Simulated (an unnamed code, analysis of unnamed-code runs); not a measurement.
# Charge state +1 of V_O (F centre) in MgO (Fm-3m)

Aim: the structure, spin and electronic states of V_O (F centre) in MgO (Fm-3m) with charge +1. The model is a cell of 64 host atoms with 1 O taken out.

Method: plane-wave PAW DFT, LDA; relaxation and single points of a defect supercell at fixed charge in a uniform background, in the unnamed code.

## (1) The starting structure

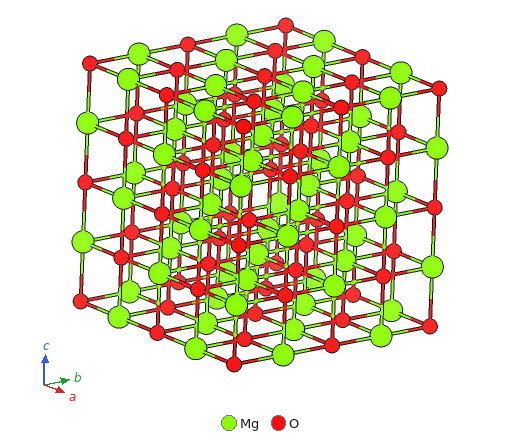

The cell as given, slightly off an axis (magnesium green, oxygen red). Some periodic images of atoms are drawn too.

The cell holds 63 atoms: 32 Mg and 31 O. Its edges and angles: a = 8.318 Å, b = 8.318 Å, c = 8.318 Å, α = 90.0°, β = 90.0°, γ = 90.0°. It derives from MgO (space group Fm-3m). Nearest the centre at fractional (0.250, 0.500, 0.500): Mg12 at 2.08 Å, Mg27 at 2.08 Å, Mg28 at 2.08 Å, Mg19 at 2.08 Å, Mg25 at 2.08 Å, Mg56 at 2.08 Å, O14 at 2.94 Å, O8 at 2.94 Å. The cell carries charge +1.

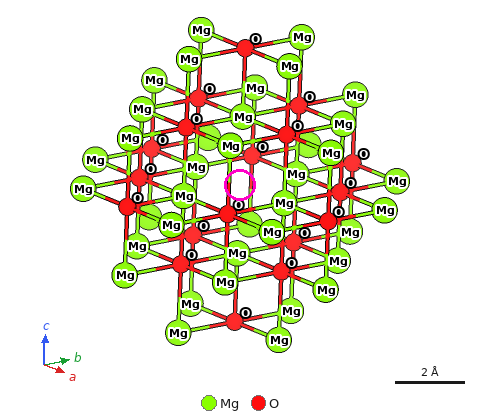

The atoms within 5 Å of the centre. A ring marks the centre wherever it is empty.

Structure file:

```xyz
63
Lattice="8.3183 0.0000 0.0000 0.0000 8.3183 0.0000 0.0000 0.0000 8.3183" Properties=species:S:1:pos:R:3 pbc="T T T"
Mg    0.0000    0.0000    0.0000
Mg    0.0000    2.0796    2.0796
Mg    2.0796    0.0000    2.0796
Mg    2.0796    2.0796    0.0000
O     0.0000    0.0000    2.0796
O     0.0000    2.0796    0.0000
O     2.0796    0.0000    0.0000
O     2.0796    2.0796    2.0796
Mg    0.0000    0.0000    4.1592
Mg    0.0000    2.0796    6.2388
Mg    2.0796    0.0000    6.2388
Mg    2.0796    2.0796    4.1592
O     0.0000    0.0000    6.2388
O     0.0000    2.0796    4.1592
O     2.0796    0.0000    4.1592
O     2.0796    2.0796    6.2388
Mg    0.0000    4.1592    0.0000
Mg    0.0000    6.2388    2.0796
Mg    2.0796    4.1592    2.0796
Mg    2.0796    6.2388    0.0000
O     0.0000    4.1592    2.0796
O     0.0000    6.2388    0.0000
O     2.0796    4.1592    0.0000
O     2.0796    6.2388    2.0796
Mg    0.0000    4.1592    4.1592
Mg    0.0000    6.2388    6.2388
Mg    2.0796    4.1592    6.2388
Mg    2.0796    6.2388    4.1592
O     0.0000    4.1592    6.2388
O     0.0000    6.2388    4.1592
O     2.0796    6.2388    6.2388
Mg    4.1592    0.0000    0.0000
Mg    4.1592    2.0796    2.0796
Mg    6.2388    0.0000    2.0796
Mg    6.2388    2.0796    0.0000
O     4.1592    0.0000    2.0796
O     4.1592    2.0796    0.0000
O     6.2388    0.0000    0.0000
O     6.2388    2.0796    2.0796
Mg    4.1592    0.0000    4.1592
Mg    4.1592    2.0796    6.2388
Mg    6.2388    0.0000    6.2388
Mg    6.2388    2.0796    4.1592
O     4.1592    0.0000    6.2388
O     4.1592    2.0796    4.1592
O     6.2388    0.0000    4.1592
O     6.2388    2.0796    6.2388
Mg    4.1592    4.1592    0.0000
Mg    4.1592    6.2388    2.0796
Mg    6.2388    4.1592    2.0796
Mg    6.2388    6.2388    0.0000
O     4.1592    4.1592    2.0796
O     4.1592    6.2388    0.0000
O     6.2388    4.1592    0.0000
O     6.2388    6.2388    2.0796
Mg    4.1592    4.1592    4.1592
Mg    4.1592    6.2388    6.2388
Mg    6.2388    4.1592    6.2388
Mg    6.2388    6.2388    4.1592
O     4.1592    4.1592    6.2388
O     4.1592    6.2388    4.1592
O     6.2388    4.1592    4.1592
O     6.2388    6.2388    6.2388
```

Known beforehand: the electronic dielectric constant, 3.25, and the static one, 10.37, from a response run on this crystal (DFPT, PBEsol) at that run's own cell.

The cell's shortest repeat is 8.3 Å.

Spin is on, and the cell's moment is fixed at 1 μB.

## (2) Relaxing the atoms, LDA

Each atom starts 0.05 Å or so off its site in a random direction: a symmetric start keeps its symmetry, and would miss off-centre moves and Jahn–Teller distortions. Forces are taken at the zone centre alone. The cell holds 1 electron fewer than the neutral one, with a uniform background that keeps it neutral on the whole. The electron count is odd, so at least one spin is unpaired; this run locks the moment at 1 μB.

qp1_M1.relax_smeared/input.yaml

```yaml
crystal:
  lattice:
    - [4.15917207, 0.0, 0.0]
    - [0.0, 4.15917207, 0.0]
    - [0.0, 0.0, 4.15917207]
  atoms:
    - { symbol: Mg, position: [0.0, 0.0, 0.0] }
    - { symbol: Mg, position: [0.0, 0.5, 0.5] }
    - { symbol: Mg, position: [0.5, 0.0, 0.5] }
    - { symbol: Mg, position: [0.5, 0.5, 0.0] }
    - { symbol: O, position: [0.0, 0.0, 0.5] }
    - { symbol: O, position: [0.0, 0.5, 0.0] }
    - { symbol: O, position: [0.5, 0.0, 0.0] }
    - { symbol: O, position: [0.5, 0.5, 0.5] }
  supercell: [2, 2, 2]
  defects: [{ vacancy: 30 }]
total_charge: 1
basis:
  ecutwfc: 420
  xc_grid: 2
hamiltonian:
  xc: lda
kpoints:
  mp_grid: { grid: [1, 1, 1] }
magnetization:
  spin_polarized: true
  initial_magnetization: 1
  spin_locking: { lock_magnetization: hard }
scf:
  occupations: { method: fermi_dirac, width: 0.01 }
  max_iter: 80
output:
  forces: true
  charged_corrections: { epsilon: 3.25, static_epsilon: 10.37 }
relax:
  f_tol: 0.01
  max_steps: 80
  random_displacement: { amplitude: 0.05, seed: 7 }
checkpoint:
  write: "../qp1_M1.relax_smeared.run"
  compress: false
  write_wavefunctions: true
  write_every: 100000
```

The run is started by

```sh
$ dft run input.yaml --threads 4 --pin off --max-ram 7536MiB --backend cpu --events-out ev --progress --plain --runs-dir out
```

Numbers of over 12 decimals in the logs are rounded to 6 here.

What it wrote:

```text
[... repeated set-up lines and file paths are left out, and long positions are rounded to six places ...]
Engine: dft, x86_64-unknown-linux-gnu
Pseudopotentials: kind: paw
Pseudopotential: Mg, paw, valence charge 10, recommended cutoff 420 eV (normal), Mg.paw
Pseudopotential: O, paw, valence charge 6, recommended cutoff 420 eV (normal), O.paw
Functional definition: SPW92
  exchange = slater_x
  correlation = pw_c
Crystal: 63 atoms, lattice volume = 575.587 Å³
Basis set: ecut = 420 eV, 11123 PW (Γ), exchange–correlation on 120×120×120 points (8 copies of the dense FFT grid, shifted against one another)
Bands: 316, of which v1, the nominal top of the filled ones, is band 253 counted from 1 (252 counted from 0)
Symmetry: 1 space group operations
k-points: 1
Non-local potential: Mg, projectors of the file, l = 0: 3, l = 1: 2, l = 2: 1
Non-local potential: O, projectors of the file, l = 0: 2, l = 1: 2, l = 2: 1
PAW form: soft (Blöchl's): semilocal exchange-correlation on the pseudo side does not see the compensation charge
PAW frozen core: Mg, regenerated for the run's functional, and the local potential with it (the file was generated under x = pbe(κ = 0.804, μ = 0.219515), c = pbe(β = 0.066725))
PAW frozen core: O, regenerated for the run's functional, and the local potential with it (the file was generated under x = pbe(κ = 0.804, μ = 0.219515), c = pbe(β = 0.066725))
PAW one-centre angular grid: Mg, 110 points (default); XC on 64 Gauss nodes
PAW one-centre angular grid: O, 110 points (default); XC on 64 Gauss nodes
Initial density: superposition of atomic densities (chi_scale 0.1, normalization cell, long waves kept (reshape's long-wave potential 0.36 eV rms))
Starting moments: Σ|m| = 1 μB on 63 of 63 sites
Initial wavefunctions: pseudopotential atomic-orbital guess
Functional: x = slater, c = lda
SCF iter   1: F=—  HF=-78175.192328 eV  |F-HF|=—  |Δ(HF+E_count)|=         —  Δρ=3.81e-2 (↑3.49e-2 ↓3.81e-2)  dr2=1.64e1  dr2_m=7.96e-2  M=1.000 μB ∫|m|=1.029 μB  β_m=0.30  ethr=3.10e-3  ⟨swp⟩=5.0  Hψ=2512  notcnv=0  defer=47
preconditioner: auto → Resta (q_TF=auto, 2.669 Å⁻¹)  ε∞=3.5  [insulator: Δε(μ)=1.115 eV  Ē_g=15.601 eV  σ=0.010 eV  W_gap=1.00  n_scr=178 (ndim 8)  ℏωp=24.4 eV  f_vac=0.000  D(μ)=0.00/eV (n_scr^D=0)  ε∞_Penn≈3.5]
spin=Collinear: Resta preconditioning applied to the charge; magnetization (m = ρ↑ − ρ↓) channel mixes plain (no charge-response kernel on spin).
SCF iter   2: F=—  HF=-78172.728303 eV  |F-HF|=—  |Δ(HF+E_count)|=    2.46e0  Δρ=2.64e-2 (↑2.42e-2 ↓2.64e-2)  dr2=8.48e0  dr2_m=4.29e-2  M=1.000 μB ∫|m|=1.030 μB  β_m=0.64  ethr=3.10e-3  ⟨swp⟩=2.0  Hψ=737  notcnv=0  defer=115
SCF iter   3: F=—  HF=-78171.284747 eV  |F-HF|=—  |Δ(HF+E_count)|=    1.44e0  Δρ=4.20e-3 (↑4.20e-3 ↓4.18e-3)  dr2=2.67e-1  dr2_m=4.54e-4  M=1.000 μB ∫|m|=1.032 μB  β_m=0.68  ethr=1.68e-3  ⟨swp⟩=2.0  Hψ=964  notcnv=0  defer=118
SCF iter   4: F=—  HF=-78171.265627 eV  |F-HF|=—  |Δ(HF+E_count)|=   1.91e-2  Δρ=1.54e-3 (↑1.45e-3 ↓1.54e-3)  dr2=3.92e-2  dr2_m=5.00e-5  M=1.000 μB ∫|m|=1.032 μB  β_m=0.66  ethr=5.28e-5  ⟨swp⟩=2.0  Hψ=854  notcnv=0  defer=118
SCF iter   5: F=—  HF=-78171.259829 eV  |F-HF|=—  |Δ(HF+E_count)|=   5.80e-3  Δρ=4.46e-4 (↑4.36e-4 ↓4.46e-4)  dr2=2.34e-3  dr2_m=1.42e-5  M=1.000 μB ∫|m|=1.032 μB  β_m=0.80  ethr=7.76e-6  ⟨swp⟩=2.0  Hψ=765  notcnv=0  defer=118
SCF iter   6: F=—  HF=-78171.261759 eV  |F-HF|=—  |Δ(HF+E_count)|=   1.93e-3  Δρ=2.12e-4 (↑2.06e-4 ↓2.12e-4)  dr2=7.17e-4  dr2_m=3.70e-7  M=1.000 μB ∫|m|=1.031 μB  β_m=0.67  ethr=4.64e-7  ⟨swp⟩=2.0  Hψ=818  notcnv=0  defer=118
SCF iter   7: F=—  HF=-78171.261604 eV  |F-HF|=—  |Δ(HF+E_count)|=   1.55e-4  Δρ=2.75e-5 (↑2.63e-5 ↓2.75e-5)  dr2=9.12e-6  dr2_m=7.11e-8  M=1.000 μB ∫|m|=1.031 μB  β_m=0.82  ethr=1.42e-7  ⟨swp⟩=2.0  Hψ=762  notcnv=0  defer=118
SCF iter   8: F=-78171.261610 eV  HF=-78171.261610 eV  |F-HF|=4.63e-7  |Δ(HF+E_count)|=   5.88e-6  Δρ=9.24e-6 (↑8.92e-6 ↓9.24e-6)  dr2=1.21e-6  dr2_m=5.53e-9  M=1.000 μB ∫|m|=1.031 μB  ethr=4.95e-10  ⟨swp⟩=3.5  Hψ=1651  notcnv=0
SCF 1 converged in 8 iterations: F = -78171.261610 eV  dr2 = 1.21e-6
  greatest PAW one-centre occupation: 1.001 electrons in one spin orbital (limit 2), on the Mg atom at site 55 (counted from 0), in its partial waves of l = 1
relax step   1: F+E_penalty+E_count = -78171.26160952 eV  Δ(F+E_penalty+E_count) = +0.000e0 eV  max|allowed force component| = 2.117e0 eV/Å  Δτ_max = 0.0000 Å  (8 SCF iters, dr2 threshold 2.50e-6 eV, accepted)
[... the SCF cycles and remarks between the steps are left out from here to the last step ...]
relax step   2: F+E_penalty+E_count = -78172.39014548 eV  Δ(F+E_penalty+E_count) = -1.129e0 eV  max|allowed force component| = 6.865e-1 eV/Å  Δτ_max = 0.0990 Å  (5 SCF iters, dr2 threshold 1.00e-4 eV, accepted)
relax step   3: F+E_penalty+E_count = -78172.78707156 eV  Δ(F+E_penalty+E_count) = -3.969e-1 eV  max|allowed force component| = 1.166e-2 eV/Å  Δτ_max = 0.0533 Å  (5 SCF iters, dr2 threshold 2.95e-5 eV, accepted)
relax step   4: F+E_penalty+E_count = -78172.78708079 eV  Δ(F+E_penalty+E_count) = -9.227e-6 eV  max|allowed force component| = 1.168e-2 eV/Å  Δτ_max = 0.0000 Å  (4 SCF iters, accepted)
SCF iter   1: F=—  HF=-78172.786156 eV  |F-HF|=—  |Δ(HF+E_count)|=         —  Δρ=6.22e-5 (↑5.68e-5 ↓6.22e-5)  dr2=6.55e-5  dr2_m=1.57e-7  M=1.000 μB ∫|m|=1.025 μB  β_m=0.30  ethr=1.42e-7  ⟨swp⟩=4.5  Hψ=1281  notcnv=0  defer=118
SCF iter   2: F=—  HF=-78172.787214 eV  |F-HF|=—  |Δ(HF+E_count)|=   1.06e-3  Δρ=4.44e-5 (↑4.07e-5 ↓4.44e-5)  dr2=3.34e-5  dr2_m=7.77e-8  M=1.000 μB ∫|m|=1.025 μB  β_m=0.65  ethr=1.30e-8  ⟨swp⟩=1.0  Hψ=728  notcnv=0  defer=118
SCF iter   3: F=—  HF=-78172.787204 eV  |F-HF|=—  |Δ(HF+E_count)|=   1.08e-5  Δρ=9.43e-6 (↑9.07e-6 ↓9.43e-6)  dr2=1.49e-6  dr2_m=6.60e-10  M=1.000 μB ∫|m|=1.025 μB  β_m=0.58  ethr=6.61e-9  ⟨swp⟩=2.0  Hψ=955  notcnv=0  defer=118
SCF iter   4: F=-78172.787203 eV  HF=-78172.787203 eV  |F-HF|=1.97e-8  |Δ(HF+E_count)|=   3.16e-7  Δρ=2.59e-6 (↑2.55e-6 ↓2.59e-6)  dr2=9.46e-8  dr2_m=2.79e-10  M=1.000 μB ∫|m|=1.025 μB  ethr=1.98e-11  ⟨swp⟩=2.0  Hψ=1908  notcnv=0
SCF 5 converged in 4 iterations: F = -78172.787203 eV  dr2 = 9.46e-8
relax step   5: F+E_penalty+E_count = -78172.78720338 eV  Δ(F+E_penalty+E_count) = -1.226e-4 eV  max|allowed force component| = 7.232e-4 eV/Å  Δτ_max = 0.0013 Å  (4 SCF iters, accepted)
NSCF: frozen V_eff on 1 k-points
the band table was solved once a step of the walk had ended and its energy, with any forces and stress, was formed, with the checks that follow a solve (2408 applications of the Hamiltonian). They found nothing against the state; [...]
SCF converged after 4 iterations
Magnetization: 1.0000 μB (253.0000 up, 252.0000 down)
Absolute magnetization: 1.0249 μB (∫|ρ↑−ρ↓|, with the PAW one-centre terms)
Spin contamination: 0.0012 ħ² per cell (⟨S²⟩ above its minimum at these occupations)
Per-site moments (μB) at R_I (Å): [(0.000232509, 0.855633), (2.7522188088657586e-5, 0.857402), (0.00108115, 0.852619), [... 60 left out ...]
Free energy (F): -78172.787203 eV
Harris-Foulkes:  -78172.787203 eV  (|F-HF|=1.97e-8)
Internal energy: -78172.787203 eV  (E = F + TS)
E sigma→0 (E₀):  -78172.787203 eV
Fermi energy:    10.524849 (↑ 11.841101, ↓ 9.531434) eV
--- Per-component energies (eV) ---
  E_band       = -9270.812681
  E_kinetic    = 7996.390912
  E_local      = -51010.514044  (includes V_loc(G=0)·N_el)
  E_nonlocal   = 4608.076258
  E_hartree    = 17671.771415
  E_xc         = -3245.466329
  E_vxc        = -4189.296706  (∫ρ·V_xc dr)
  E_paw        = -13228.085568  (= ΣΔE_a)
  E_vpaw       = -2019.098937  (= ΣTr[D̂ρ^β])
  E_aug_tail   = 0.081671  (compensation charges beyond the density's cutoff)
  E_ewald      = -40972.861423
  E_core_change = 7.819905  (= ΣΔE_core)
  E_smearing   = -0.000000  (= −TS)
  E_closure    = -0.000000  (closes the sum)
  E_deformation_potential = 18.889182  (in the stress; not in F)
  Σ components = -78172.787203   (vs F -78172.787203, Δ=0.00e0)
--- Forces (eV/Å), atoms counted from 1 ---
  atom   1  Mg     0.00000399     0.00001581     0.00005404
  atom   2  Mg    -0.00003478     0.00001750    -0.00004018
  [... 5 atoms left out ...]
  atom   8  O      0.00005567     0.00035640     0.00034606
  [... 3 atoms left out ...]
  atom  12  Mg    -0.00011575     0.00072523     0.00011804
  [... 1 atom left out ...]
  atom  14  O      0.00026402     0.00024416    -0.00003575
  [... 4 atoms left out ...]
  atom  19  Mg    -0.00007211    -0.00000138     0.00061205
  [... 4 atoms left out ...]
  atom  24  O     -0.00005792    -0.00042289     0.00040205
  atom  25  Mg     0.00068457     0.00005377     0.00002798
  [... 1 atom left out ...]
  atom  27  Mg    -0.00014124    -0.00001918    -0.00068606
  atom  28  Mg    -0.00005371    -0.00055193     0.00005116
  [... 2 atoms left out ...]
  atom  31  O      0.00005438    -0.00038629    -0.00045423
  [... 24 atoms left out ...]
  atom  56  Mg    -0.00063693    -0.00005407     0.00010184
  [... 7 atoms left out ...]
  max |Σ_I F_I| component: 1.27e-4 eV/Å
--- Charged-cell corrections in eV (Makov–Payne, q = +1.000 e, ε = 10.370) ---
  F (periodic)     = -78172.787203  (uncorrected; the corrections below are reported, never added to it)
  E_corr1          = +0.236816  (monopole, q²α_M/2εL)
  F Makov-Payne    = -78172.550387  (F + E_corr1; no measured alignment; for a localised charge, not one spread in a band: unchecked)
  no potential alignment in this run, which stands beside a crystal: run the host's input off dft write-host-input, and read the two finished runs by dft place-levels (neither reads a slab, a wire or a sheet, whose cell leaves a vacuum)
--- Band table (eV) ---
  k-point 0 ↑: bands = ["-63.4042", "-63.4021", "-63.4021", "-63.4021", [... 308 left out ...] "20.4185", "20.4185", "20.4185", "20.5432"]
  k-point 0 ↓: bands = ["-63.3944", "-63.3923", "-63.3923", "-63.3923", [... 308 left out ...] "20.4319", "20.4319", "20.4319", "20.6167"]
--- Relaxed structure (5 steps of the walk, 5 accepted, 0 SCFs on fresh bases) ---
  F+E_penalty+E_count = -78172.78720338 eV   max|allowed force component| = 7.232e-4 eV/Å
  atoms:
    - { symbol: Mg, position: [-0.000130, -0.000740, -0.000149] }
    - { symbol: Mg, position: [0.000385, 0.249132, 0.249726] }
    [... 5 atoms left out ...]
    - { symbol: O, position: [0.250510, 0.251808, 0.252400] }
    [... 3 atoms left out ...]
    - { symbol: Mg, position: [0.250512, 0.237856, 0.499850] }
    [... 1 atom left out ...]
    - { symbol: O, position: [0.003061, 0.251809, 0.499852] }
    [... 4 atoms left out ...]
    - { symbol: Mg, position: [0.250511, 0.499258, 0.238449] }
    [... 4 atoms left out ...]
    - { symbol: O, position: [0.250512, 0.746710, 0.252400] }
    - { symbol: Mg, position: [-0.010891, 0.499258, 0.499851] }
    [... 1 atom left out ...]
    - { symbol: Mg, position: [0.250512, 0.499259, 0.761254] }
    - { symbol: Mg, position: [0.250511, 0.760660, 0.499851] }
    [... 2 atoms left out ...]
    - { symbol: O, position: [0.250510, 0.746711, 0.747303] }
    [... 24 atoms left out ...]
    - { symbol: Mg, position: [0.511914, 0.499259, 0.499850] }
    [... 7 atoms left out ...]
```

Run time: 17 s. Hardware: 4 threads of Intel Xeon Platinum 8488C (Sapphire Rapids), shared host; peak memory 1.4 GiB.

The steps of the relaxation:

| step | energy less that of the first step (eV) | largest force component (eV/Å) |
| --- | --- | --- |
| 1 | 0.0000 | 2.1165 |
| 2 | -1.1285 | 0.6865 |
| 3 | -1.5255 | 0.0117 |
| 4 | -1.5255 | 0.0117 |
| 5 | -1.5256 | 0.0007 |

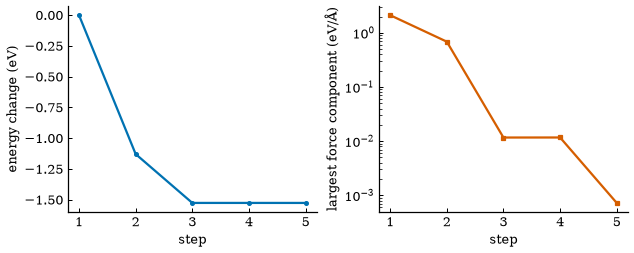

Energy and largest force along the relaxation.

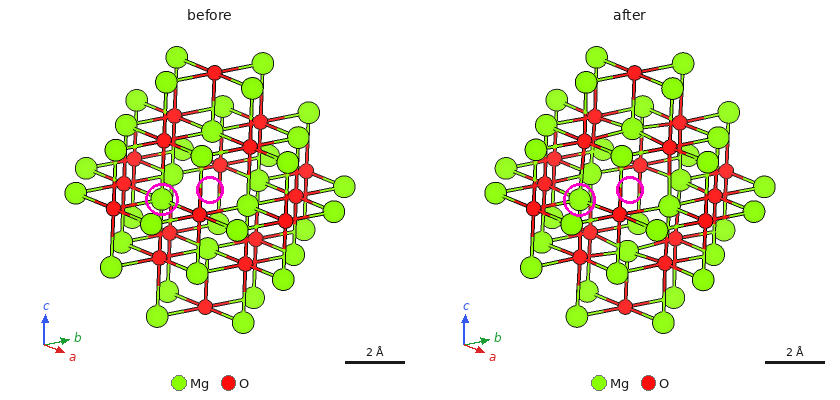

Before and after: the atoms that start within 5 Å of the centre. Mg12, which moves most, is ringed if it is among them. A ring with no atom in it marks the empty centre.

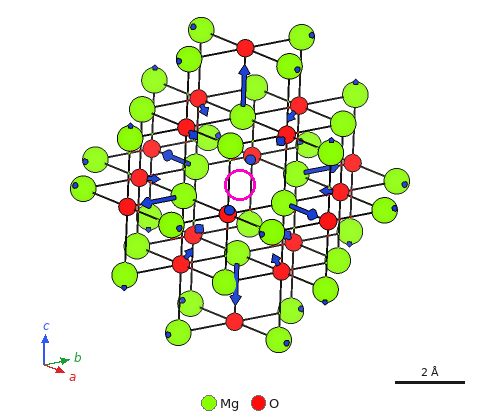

Displacements in the relaxation from the typed sites near the centre, exaggerated, the mean shift taken out; the longest in the cell stands for 0.09 Å. A ring marks the centre wherever it is empty.

The atoms that moved most (Å, from the sites as typed, ahead of the random displacement, the mean shift of all atoms taken out):

| atom | dx | dy | dz | length |
| --- | --- | --- | --- | --- |
| Mg12 | 0.000 | -0.095 | 0.000 | 0.095 |
| Mg56 | 0.095 | 0.000 | 0.000 | 0.095 |
| Mg27 | 0.000 | 0.000 | 0.095 | 0.095 |
| Mg19 | 0.000 | 0.000 | -0.095 | 0.095 |
| Mg25 | -0.095 | 0.000 | 0.000 | 0.095 |
| Mg28 | 0.000 | 0.095 | 0.000 | 0.095 |
| O14 | 0.021 | 0.021 | 0.000 | 0.030 |
| O16 | 0.000 | 0.021 | -0.021 | 0.030 |

The largest force component ends at 0.0007 eV/Å, within the tolerance of 0.01 eV/Å. The energy fell by 1.53 eV, counted from the randomly displaced start.

Neighbours of the ideal centre at the end:

| atom | distance (Å) |
| --- | --- |
| Mg28 | 2.168 |
| Mg25 | 2.170 |
| Mg27 | 2.173 |
| Mg19 | 2.176 |
| Mg56 | 2.179 |
| Mg12 | 2.181 |
| O30 | 2.904 |
| O31 | 2.906 |
| O29 | 2.907 |
| O24 | 2.908 |
| O21 | 2.909 |
| O61 | 2.910 |
| O14 | 2.912 |
| O60 | 2.913 |
| O16 | 2.914 |
| O52 | 2.915 |

(Continued in part 2 of 2.)

[Logs are printed without paths, hosts, clocks, repeated set-up lines and the standing remarks that a program may print on its own settings, such as how far it seeks lower states.]

[Hosts, paths, dates, database ids (printed as entryN), source tags and the programs' standing remarks are cut or masked in the printed files.]

[A defect's name tells the site on which it was built; relaxed atoms can leave that site.]

[For some hosts the program warned that the k-mesh of the response run may be too coarse for force constants and the static dielectric constant; such warnings are not shown here.]
